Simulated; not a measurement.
**Single-point calculation of AlN**

- system: AlN (P6₃mc, 4 atoms in the cell)
- method: DFT PBE, scalar-relativistic, plane waves, PAW, no spin polarisation

The structure was made by swapping elements on the sites of another compound; it need not be a known phase. It belongs to a series of runs on one base structure; here: band edges sought over the zone. Figures and captions count atoms from 1; the log counts them from 0 in places.

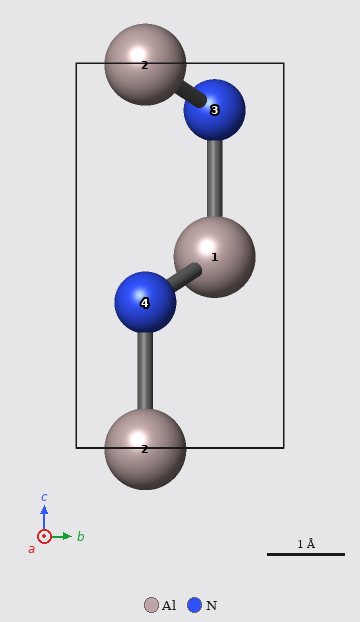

*The input geometry (ball-and-stick view of the cell of the calculation, along the a axis; atoms are numbered from 1 in the order of the input).*

Results in brief:

| quantity | value |
| --- | --- |
| outcome | converged |
| space group (tolerance 0.01 Å) | P6₃mc (186) |
| electrons treated | 16 |
| free energy | −1848.5080 eV |
| Fermi energy | 8.959 eV |
| gap on the k-point mesh | 4.03 eV |
| gap on the band path | 4.03 eV |
| pressure | 0.00 GPa |
| largest force (length of the vector) | under 0.001 eV/Å |
| hardware | 1 thread of Intel Xeon @ 2.50GHz (Skylake/Cascade Lake), 189 GiB of memory available, shared host |
| wall time | 10 s |
| peak memory | 0.35 GiB |

The input:
```yaml
crystal:
  lattice:
    - [3.1302617481, 0.0, 0.0]
    - [-1.5651308741, 2.7108861944, 0.0]
    - [0.0, 0.0, 5.0181316115]
  atoms:
    - { symbol: Al, position: [0.3333333333, 0.6666666667, 0.4967314104] }
    - { symbol: Al, position: [0.6666666667, 0.3333333333, 0.9967314104] }
    - { symbol: "N", position: [0.3333333333, 0.6666666667, 0.8782685896] }
    - { symbol: "N", position: [0.6666666667, 0.3333333333, 0.3782685896] }
basis:
  ecutwfc: 420
kpoints:
  mp_grid: { grid: [12, 12, 6] }
  band_path: { path: [VBM, CBM], npoints: 2 }
hamiltonian:
  xc: pbe
scf:
  occupations: { method: gaussian, width: 0.02 }
output:
  forces: true
  stress: true
  eigenvalues: true
checkpoint:
  read: start.run
  write: ck
  compress: false
  write_wavefunctions: false
  write_every: 100000
```

Launched with:
```bash
dft run input.yaml --threads 1 --pin off --max-ram 2560MiB --backend cpu --events-out ev --progress --plain --runs-dir out
```

What the program printed:
```
Engine: dft, x86_64-unknown-linux-gnu
Pseudopotentials: kind: paw
Pseudopotential: Al, paw, valence charge 3, recommended cutoff 420 eV (normal), Al.paw
Pseudopotential: N, paw, valence charge 5, recommended cutoff 420 eV (normal), N.paw
Functional definition: PBE
  parameter kappa = 0.804
  parameter beta = 0.06672455060314922
  exchange = pbe_x(kappa = kappa, mu = beta*pi^2/3)
  correlation = pbe_c(beta = beta)
Crystal: 4 atoms, lattice volume = 42.583 Å³
Basis set: ecut = 420 eV, 833 PW (Γ), exchange–correlation on 48×48×72 points (8 copies of the dense FFT grid, shifted against one another)
Bands: 12, of which v1, the nominal top of the filled ones, is band 8 counted from 1 (7 counted from 0)
Symmetry: 12 space group operations
Space group: P63mc (ITA 186), of the structure as read, at distance tolerance 3.5e-5 Å
k-points: 76 of 864 (time reversal used)
Non-local potential: Al, projectors of the file, l = 0: 2, l = 1: 2, l = 2: 1
Non-local potential: N, projectors of the file, l = 0: 2, l = 1: 2, l = 2: 1
PAW form: soft (Blöchl's): semilocal exchange-correlation on the pseudo side does not see the compensation charge
PAW one-centre angular grid: Al, 110 points (default); XC on 64 Gauss nodes
PAW one-centre angular grid: N, 110 points (default); XC on 64 Gauss nodes
Initial density: read from a saved state, or passed on in memory by an earlier SCF of this step, an earlier step, the calling program or the single point that the run made first
Stability of the state it starts from, as read at its close in the unpolarized treatment: not read negative (Ritz values of 1 − χ₀K, real part plus size of imaginary part, from 1.0 to 2.9, by its mixing steps under the symmetry group of the SCF that read it)
Initial wavefunctions: pseudopotential atomic-orbital guess
Functional: x = pbe(κ = 0.804, μ = 0.2195149727645171), c = pbe(β = 0.06672455060314922)
iter 1 solved again at ethr=8.19e-9 eV; its pass at ethr=3.10e-3 eV (dr2=1.31e-6 eV) is discarded
SCF iter   1: F=—  HF=-1848.507980 eV  |F-HF|=—  |Δ(HF+E_count)|=         —  Δρ=3.71e-8  dr2=4.84e-13  ethr=8.19e-9  ⟨swp⟩=3.1  Hψ=8870  notcnv=0
eigensolver tolerance schedule: the retry pair's looser diagonalisation over-reported the residual by 2704463.12 of it (diagonalisation noise at an unbounded share of the residual, at the tolerance the schedule requests for it); recorded, not acted on — ethr = c·dr2/N_el stays at c = 1.0e-1
preconditioner: auto → none  [insulator: Δε(μ)=4.033 eV  Ē_g=12.985 eV  σ=0.020 eV  W_gap=1.00  n_scr=2 (ndim 8)  ℏωp=22.8 eV  f_vac=0.000  D(μ)=0.00/eV (n_scr^D=0)  ε∞_Penn≈4.1]
SCF iter   2: F=-1848.507980 eV  HF=-1848.507980 eV  |F-HF|=4.55e-13  |Δ(HF+E_count)|=  5.50e-10  Δρ=2.77e-8  dr2=3.08e-13  ethr=1.00e-12  ⟨swp⟩=4.2  Hψ=3417  notcnv=0
SCF 1 converged in 2 iterations: F = -1848.507980 eV  dr2 = 3.08e-13
  greatest PAW one-centre occupation: 0.787 electrons in one spin orbital (limit 2), on the N atom at site 3 (counted from 0), in its partial waves of l = 0
NSCF: frozen V_eff on 28 k-points
NSCF: frozen V_eff on 28 k-points
NSCF: frozen V_eff on 28 k-points
NSCF: frozen V_eff on 27 k-points
NSCF: frozen V_eff on 4 k-points
NSCF: frozen V_eff on 3 k-points
NSCF: frozen V_eff on 3 k-points
NSCF: frozen V_eff on 3 k-points
NSCF: frozen V_eff on 3 k-points
NSCF: frozen V_eff on 3 k-points
SCF converged after 2 iterations
Free energy (F): -1848.507980 eV
Harris-Foulkes:  -1848.507980 eV  (|F-HF|=4.55e-13)
Internal energy: -1848.507980 eV  (E = F + TS)
E sigma→0 (E₀):  -1848.507980 eV
Fermi energy:    8.959462 eV
--- Per-component energies (eV) ---
  E_band       = 27.846891
  E_kinetic    = 317.315219
  E_local      = -451.616225  (includes V_loc(G=0)·N_el)
  E_nonlocal   = 110.504663
  E_hartree    = 156.644064
  E_xc         = -203.248433
  E_vxc        = -215.377900  (∫ρ·V_xc dr)
  E_paw        = -1190.066517  (= ΣΔE_a)
  E_vpaw       = -46.267178  (= ΣTr[D̂ρ^β])
  E_aug_tail   = 0.000195  (compensation charges beyond the density's cutoff)
  E_ewald      = -588.040947
  E_smearing   = -0.000000  (= −TS)
  E_closure    = 0.000000  (closes the sum)
  Σ components = -1848.507980   (vs F -1848.507980, Δ=0.00e0)
--- Forces (eV/Å), atoms counted from 1 ---
  atom   1  Al    -0.00000000     0.00000000    -0.00005770
  atom   2  Al     0.00000000    -0.00000000    -0.00005770
  atom   3  N     -0.00000000     0.00000000     0.00007006
  atom   4  N      0.00000000    -0.00000000     0.00007006
  max |Σ_I F_I| component: 2.47e-5 eV/Å
--- Stress (GPa, compression-positive) ---
       -0.003067       0.000000      -0.000000
        0.000000      -0.003067       0.000000
       -0.000000       0.000000      -0.005071
  P = ⅓ Tr σ = -0.0037 GPa (-0.037 kbar)
--- Band table (eV; the first three rows and the last of 76) ---
  k-point 0: bands = ["-8.1121", "-6.0345", "1.0470", "6.1006", "6.1006", "6.7400", "6.7400", "6.9427", "10.9762", "13.4558", "17.3953", "17.9780"]
  k-point 1: bands = ["-8.0085", "-6.2332", "1.4068", "6.1410", "6.1410", "6.3396", "6.6951", "6.6951", "11.4777", "13.5205", "17.2224", "17.9483"]
  k-point 2: bands = ["-7.7085", "-6.7083", "2.3549", "5.0606", "6.2536", "6.2536", "6.5734", "6.5734", "12.4370", "13.5755", "16.9478", "17.9323"]
  k-point 75: bands = ["-5.6439", "-5.6439", "2.1733", "2.1733", "3.1642", "3.1642", "6.1566", "6.1566", "14.2963", "14.2963", "14.6563", "14.6563"]
```
